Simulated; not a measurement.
# RbBr: density of states, PBE, r²SCAN and PBEsol

RbBr in the cubic space group Fm3̄m, a = 6.854 Å. The same cell was run with PBE, r²SCAN and PBEsol. Each set counts from its own valence-band top. Curves are smoothed (Gaussian, σ = 0.1 eV).

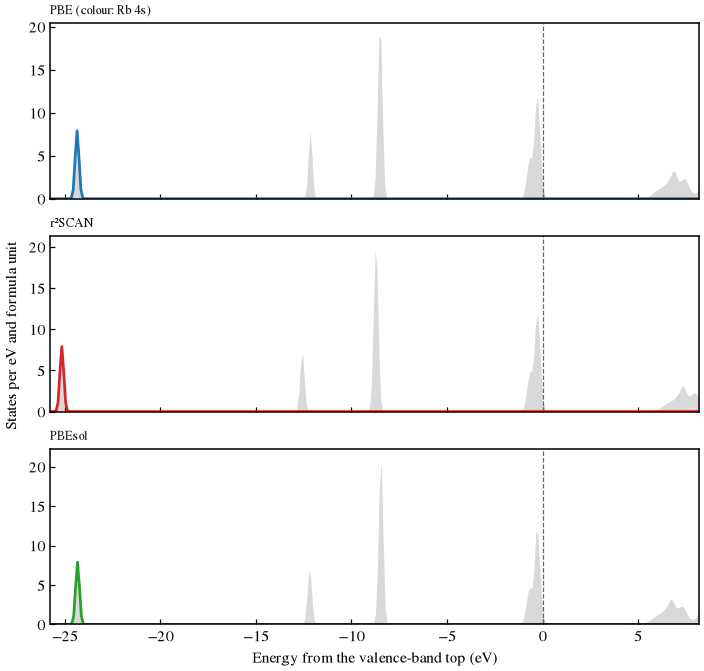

Means are taken over the group of filled bands that holds most of a shell.

| level | gap (eV) | mean energy of filled Rb 4s (eV) | mean energy of filled Br 4s (eV) | mean energy of filled Br 4p (eV) |
| --- | --- | --- | --- | --- |
| PBE | 4.36 | −24.37 | −12.17 | −0.39 |
| r²SCAN | 4.97 | −25.16 | −12.59 | −0.38 |
| PBEsol | 4.21 | −24.34 | −12.20 | −0.39 |

r²SCAN gives the widest gap, 4.97 eV, and PBEsol the narrowest, 4.21 eV. Counted from the valence-band top, the filled Rb 4s states lie at −24.34 eV on average with PBEsol and at −25.16 eV with r²SCAN.

Unless a measurement is named, the values are calculated.

Wall times of the underlying runs (SCF, bands and DOS, RbBr, 2 atoms, k-mesh 8×8×8, dense mesh 12×12×12), all on 2 threads of Arm Neoverse V1, shared host:

| level | cutoff | wall time |
| --- | --- | --- |
| PBE | 420 eV | 5.5 s |
| r2SCAN | 500 eV | 9.9 s |
| PBEsol | 420 eV | 5 s |
